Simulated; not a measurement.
## HfH2: single-point calculation

The run: single-point calculation of HfH2 (I4/mmm, 3 atoms in the cell). Method and program: DFT, r2SCAN, plane waves, PAW, spin-polarised.

The structure derives from an entry of the Crystallography Open Database. Figures and captions count atoms from 1; the log counts them from 0 in places.

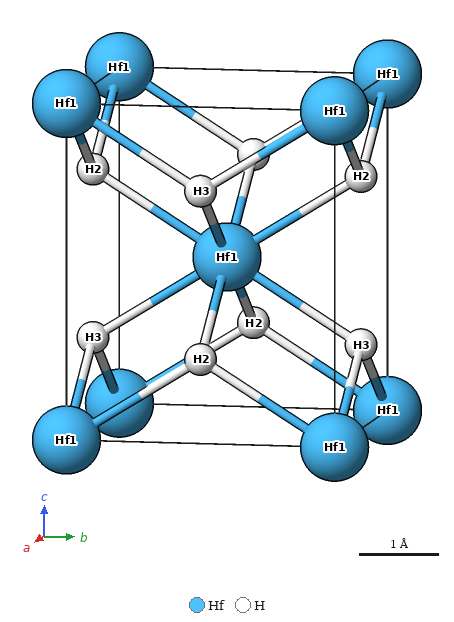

Figure 1. The input geometry (ball-and-stick view of the cell 2 times as large as that of the calculation, set on its symmetry axes, seen slightly off an axis; atoms are numbered from 1 in the order of the input).

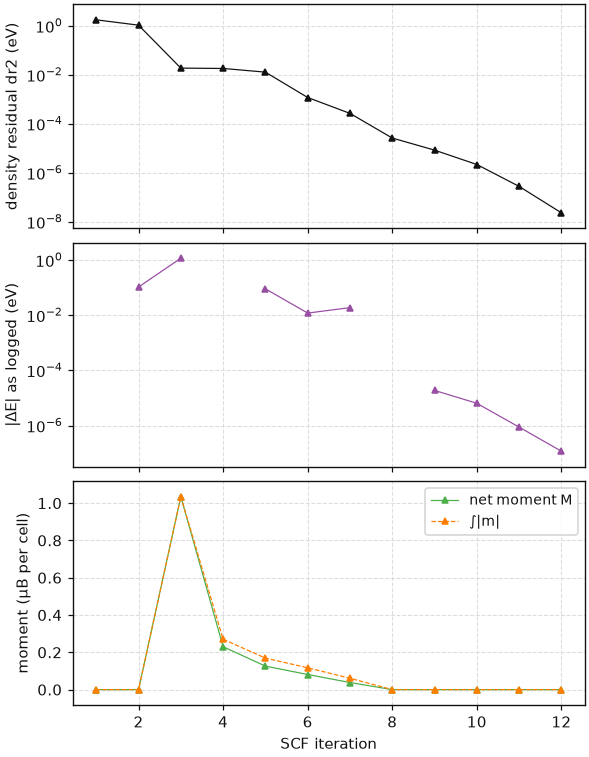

Figure 2. Convergence of the self-consistent field: density residual dr2, size of the energy change and magnetic moment against the SCF iteration. The residual falls at every step. The net moment starts and ends at 0.0 μB per cell, with excursions between 0.0 and 1.0 on the way, and ∫|m| falls to zero.

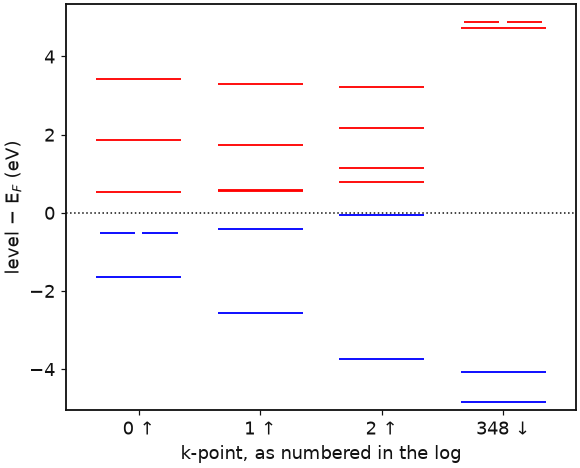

Figure 3. Kohn–Sham levels near the Fermi level (dotted) at the few k-points that the log prints; levels within 0.02 eV of each other stand side by side. The system is metallic on the full mesh.

The input and output of the run follow.

## Input file
```yaml
crystal:
  lattice:
    - [-1.732456013, 1.732456013, 2.153568008]
    - [1.732456013, -1.732456013, 2.153568008]
    - [1.732456013, 1.732456013, -2.153568008]
  atoms:
    - { symbol: Hf, position: [0.0, 0.0, 0.0] }
    - { symbol: H, position: [0.75, 0.25, 0.5] }
    - { symbol: H, position: [0.25, 0.75, 0.5] }
basis:
  ecutwfc: 500
  ecutrho_ratio: 12
kpoints:
  mp_grid: { grid: [16, 16, 16] }
hamiltonian:
  xc: r2scan
scf:
  occupations: { method: gaussian, width: 0.1 }
  algorithm: density_mixing
output:
  forces: true
  eigenvalues: true
  stress: true
magnetization:
  spin_polarized: true
```

Run as:
```bash
dft run input.yaml --threads 1 --pin off --max-ram 2560MiB --backend cpu --events-out ev --progress --plain --runs-dir out
```

## Log
```
band count auto-derived: 19 (N_el = 28.0; filled up to band 14; 18 by the electrons, moments and atoms)
Engine: dft, x86_64-unknown-linux-gnu
Pseudopotentials: kind: paw
Pseudopotential: Hf, paw, valence charge 26, recommended cutoff 500 eV (meta_gga), Hf.paw
Pseudopotential: H, paw, valence charge 1, recommended cutoff 500 eV (meta_gga), H.paw
Functional definition: r2SCAN
  parameter k0 = 0.174
  parameter k1 = 0.065
  parameter a1 = 4.9479
  exchange = r2scan_x(k0 = k0, k1 = k1, a1 = a1)
  correlation = r2scan_c
Crystal: 3 atoms, lattice volume = 25.855 Å³
Basis set: ecut = 500 eV, 635 PW (Γ), exchange–correlation on 180×180×180 points (64 copies of the dense FFT grid, shifted against one another)
Bands: 19, of which v1, the nominal top of the filled ones, is band 14 counted from 1 (13 counted from 0)
Symmetry: 16 space group operations
Space group: I4/mmm (ITA 139), of the structure as read, at distance tolerance 3.0e-5 Å
k-points: 349 of 4096
Non-local potential: Hf, projectors of the file, l = 0: 3, l = 1: 2, l = 2: 2, l = 3: 3
Non-local potential: H, projectors of the file, l = 0: 2, l = 1: 1
PAW form: soft (Blöchl's): semilocal exchange-correlation on the pseudo side does not see the compensation charge
PAW frozen core: Hf, regenerated for the run's functional (the file was generated under x = pbe(κ = 0.804, μ = 0.2195149727645171), c = pbe(β = 0.06672455060314922))
PAW one-centre angular grid: Hf, 974 points (default); XC on 160 Gauss nodes
PAW one-centre angular grid: H, 302 points (default); XC on 160 Gauss nodes
Initial density: superposition of atomic densities (chi_scale 0.1, normalization cell, long waves kept (reshape's long-wave potential 0.00 eV rms))
Initial wavefunctions: pseudopotential atomic-orbital guess
Functional: x = r2scan, c = r2scan; τ floored in thin density (d = 2e-4 eV/Å³)
SCF iter   1: F=—  HF=-15767.014917 eV  |F-HF|=—  |Δ(HF+E_count)|=         —  Δρ=4.53e-2 (↑4.53e-2 ↓4.53e-2)  dr2=1.75e0  dr2_τ=2.82e-2  dr2_m=0.00e0  M=0.000 μB ∫|m|=0.000 μB  β_m=0.30  ethr=3.10e-3  ⟨swp⟩=4.6  Hψ=27012  notcnv=0
preconditioner: auto → Kerker (q_TF=auto, 2.765 Å⁻¹)  [metal: Δε(μ)=0.038 eV  Ē_g=19.307 eV  σ=0.100 eV  W_gap=0.21  n_scr=12 (ndim 8)  ℏωp=37.2 eV  f_vac=0.000  D(μ)=0.38/eV (n_scr^D=0)]
spin=Collinear: Kerker preconditioning applied to the charge; magnetization (m = ρ↑ − ρ↓) channel mixes plain (no charge-response kernel on spin).
SCF iter   2: F=—  HF=-15766.909954 eV  |F-HF|=—  |Δ(HF+E_count)|=   1.05e-1  Δρ=3.46e-2 (↑3.46e-2 ↓3.46e-2)  dr2=1.06e0  dr2_τ=2.83e-3  dr2_m=0.00e0  M=0.000 μB ∫|m|=0.000 μB  β_m=0.63  ethr=3.10e-3  ⟨swp⟩=2.0  Hψ=10849  notcnv=0  defer=285
SCF iter   3: F=—  HF=-15765.749227 eV  |F-HF|=—  |Δ(HF+E_count)|=    1.16e0  Δρ=2.42e-2 (↑2.27e-2 ↓2.42e-2)  dr2=1.87e-2  dr2_τ=1.76e-2  dr2_m=1.24e-1  M=1.035 μB ∫|m|=1.035 μB  ethr=3.10e-3  ⟨swp⟩=2.1  Hψ=12097  notcnv=0  defer=286
Mixer restart at iter 3: flushing history
SCF iter   4: F=—  HF=-15766.427301 eV  |F-HF|=—  |Δ(HF+E_count)|=         —  Δρ=1.97e-2 (↑1.97e-2 ↓1.66e-2)  dr2=1.81e-2  dr2_τ=1.18e-2  dr2_m=7.41e-2  M=0.230 μB ∫|m|=0.270 μB  β_m=0.65  ethr=6.68e-5  ⟨swp⟩=3.7  Hψ=40154  notcnv=0  defer=214
SCF iter   5: F=—  HF=-15766.517499 eV  |F-HF|=—  |Δ(HF+E_count)|=   9.02e-2  Δρ=9.97e-3 (↑9.97e-3 ↓9.80e-3)  dr2=1.28e-2  dr2_τ=1.48e-3  dr2_m=1.67e-2  M=0.126 μB ∫|m|=0.169 μB  β_m=0.61  ethr=6.48e-5  ⟨swp⟩=2.8  Hψ=32330  notcnv=0  defer=451
SCF iter   6: F=—  HF=-15766.529383 eV  |F-HF|=—  |Δ(HF+E_count)|=   1.19e-2  Δρ=5.99e-3 (↑5.99e-3 ↓5.43e-3)  dr2=1.18e-3  dr2_τ=1.07e-4  dr2_m=7.13e-3  M=0.081 μB ∫|m|=0.117 μB  β_m=0.70  ethr=4.58e-5  ⟨swp⟩=2.0  Hψ=26330  notcnv=0  defer=447
SCF iter   7: F=—  HF=-15766.548231 eV  |F-HF|=—  |Δ(HF+E_count)|=   1.88e-2  Δρ=2.69e-3 (↑2.69e-3 ↓2.57e-3)  dr2=2.65e-4  dr2_τ=7.50e-6  dr2_m=1.52e-3  M=0.038 μB ∫|m|=0.061 μB  β_m=0.85  ethr=4.20e-6  ⟨swp⟩=2.0  Hψ=22440  notcnv=0  defer=446
Mixer restart at iter 7: flushing history
SCF iter   8: F=—  HF=-15766.554842 eV  |F-HF|=—  |Δ(HF+E_count)|=         —  Δρ=1.94e-4 (↑1.94e-4 ↓1.94e-4)  dr2=2.61e-5  dr2_τ=2.52e-7  dr2_m=0.00e0  M=0.000 μB ∫|m|=0.000 μB  β_m=0.85  ethr=9.45e-7  ⟨swp⟩=5.1  Hψ=23525  notcnv=0  defer=83
SCF iter   9: F=—  HF=-15766.554861 eV  |F-HF|=—  |Δ(HF+E_count)|=   1.87e-5  Δρ=1.08e-4 (↑1.08e-4 ↓1.08e-4)  dr2=8.38e-6  dr2_τ=1.61e-7  dr2_m=0.00e0  M=0.000 μB ∫|m|=0.000 μB  β_m=0.92  ethr=9.32e-8  ⟨swp⟩=3.0  Hψ=14494  notcnv=0  defer=80
SCF iter  10: F=—  HF=-15766.554867 eV  |F-HF|=—  |Δ(HF+E_count)|=   6.39e-6  Δρ=4.91e-5 (↑4.91e-5 ↓4.91e-5)  dr2=2.17e-6  dr2_τ=4.15e-8  dr2_m=0.00e0  M=0.000 μB ∫|m|=0.000 μB  β_m=0.81  ethr=2.99e-8  ⟨swp⟩=2.0  Hψ=10882  notcnv=0  defer=80
SCF iter  11: F=—  HF=-15766.554866 eV  |F-HF|=—  |Δ(HF+E_count)|=   8.74e-7  Δρ=1.43e-5 (↑1.43e-5 ↓1.43e-5)  dr2=2.77e-7  dr2_τ=2.23e-9  dr2_m=0.00e0  M=0.000 μB ∫|m|=0.000 μB  β_m=0.91  ethr=7.74e-9  ⟨swp⟩=2.0  Hψ=11231  notcnv=0  defer=80
SCF iter  12: F=-15766.554866 eV  HF=-15766.554866 eV  |F-HF|=6.06e-10  |Δ(HF+E_count)|=   1.17e-7  Δρ=4.28e-6 (↑4.28e-6 ↓4.28e-6)  dr2=2.31e-8  dr2_τ=1.91e-10  dr2_m=0.00e0  M=0.000 μB ∫|m|=0.000 μB  ethr=3.57e-10  ⟨swp⟩=6.9  Hψ=28861  notcnv=0
SCF 1 converged in 12 iterations: F = -15766.554866 eV  dr2 = 2.31e-8
  greatest PAW one-centre occupation: 0.998 electrons in one spin orbital (limit 2), on the Hf atom at site 0 (counted from 0), in its partial waves of l = 3
SCF converged after 12 iterations
Magnetization: 0.0000 μB (14.0000 up, 14.0000 down)
Absolute magnetization: 0.0000 μB (∫|ρ↑−ρ↓|)
Spin contamination: 0.0000 ħ² per cell (⟨S²⟩ above its minimum at these occupations)
Per-site moments (μB) at R_I (Å): [(0.0, 0.8414259518041001), (0.0, 0.8414259518041001), (0.0, 0.8414259518041001)]
Free energy (F): -15766.554866 eV
Harris-Foulkes:  -15766.554866 eV  (|F-HF|=6.06e-10)
Internal energy: -15766.552676 eV  (E = F + TS)
E sigma→0 (E₀):  -15766.553771 eV
Entropy (-TS):   -0.002190 eV (-0.730 meV/atom)
Fermi energy:    18.796888 eV
--- Per-component energies (eV) ---
  E_band       = -9.607307
  E_kinetic    = 454.017375
  E_local      = -5302.683291  (includes V_loc(G=0)·N_el)
  E_nonlocal   = -1246.030823
  E_hartree    = 2483.945538
  E_xc         = -302.729026
  E_vxc        = -320.564193  (∫ρ·V_xc dr)
  E_paw        = -6952.353509  (= ΣΔE_a)
  E_vpaw       = 1422.056939  (= ΣTr[D̂ρ^β])
  E_aug_tail   = -0.000000  (compensation charges beyond the density's cutoff)
  E_vtau       = 15.708674  (kinetic-family band-sum trace: ∫τ·v_τ [+ j·A + Jᵃ·Aᵃ] dr)
  E_ewald      = -4901.040462
  E_core_change = 0.321522  (= ΣΔE_core)
  E_smearing   = -0.002190  (= −TS)
  E_closure    = -0.000000  (closes the sum)
  Σ components = -15766.554866   (vs F -15766.554866, Δ=0.00e0)
--- Forces (eV/Å), atoms counted from 1 ---
  atom   1  Hf     0.00000000     0.00000000     0.00000000
  atom   2  H      0.00000000    -0.00000000     0.00000000
  atom   3  H      0.00000000    -0.00000000     0.00000000
  max |Σ_I F_I| component: 2.17e-19 eV/Å
--- Stress (GPa, compression-positive) ---
        0.013512      -0.000000      -0.000000
       -0.000000       0.013512       0.000000
        0.000000      -0.000000      -0.004657
  P = ⅓ Tr σ = 0.0075 GPa (0.075 kbar)
--- Band table (eV; the first three rows and the last of 698) ---
  k-point 0 ↑: bands = ["-45.6094", "-13.4215", "-13.4215", "-13.3668", "5.8563", "5.9745", "5.9745", "5.9873", "6.0163", "6.0163", "6.0420", "6.6973", "17.1479", "18.2684", "18.2684", "19.3288", "20.6684", "22.2118", "30.5901"]
  k-point 1 ↑: bands = ["-45.6077", "-13.4470", "-13.4254", "-13.3757", "5.8603", "5.9726", "5.9757", "5.9878", "6.0145", "6.0150", "6.0400", "6.8408", "16.2188", "18.3899", "19.3478", "19.3911", "20.5225", "22.0922", "29.7556"]
  k-point 2 ↑: bands = ["-45.6026", "-13.5189", "-13.4366", "-13.4010", "5.8718", "5.9699", "5.9788", "5.9892", "6.0097", "6.0113", "6.0347", "7.2588", "15.0456", "18.7516", "19.5810", "19.9387", "20.9660", "22.0068", "29.2271"]
  k-point 348 ↓: bands = ["-45.5450", "-13.9569", "-13.7114", "-13.7114", "5.9579", "5.9699", "5.9766", "5.9766", "5.9982", "6.0184", "6.0184", "10.4151", "13.9458", "14.7156", "23.5352", "23.6830", "23.6830", "24.5481", "24.5481"]
```

## Summary

| quantity | value |
| --- | --- |
| outcome | converged |
| space group (tolerance 0.01 Å) | I4/mmm (139) |
| electrons treated | 28 |
| free energy | −15766.5549 eV |
| Fermi energy | 18.797 eV |
| gap on the k-point mesh | none (metallic) |
| net moment of the cell | 0.00 μB |
| integrated absolute moment | 0.00 μB |
| pressure | 0.01 GPa |
| largest force (length of the vector) | under 0.001 eV/Å |
| hardware | 1 thread of Intel Xeon (Sapphire Rapids), 64 GiB of memory available, shared host |
| wall time | 26 s |
| peak memory | 1.1 GiB |

Settings chosen away from the usual ones: basis.ecutrho_ratio set to 12; scf.algorithm set to density_mixing; magnetization set to {"spin_polarized": true}. Warnings of the run: spin is on but no starting moments are given; the state was not tested for a lower one. Spin–orbit coupling is left out, which matters for Hf.
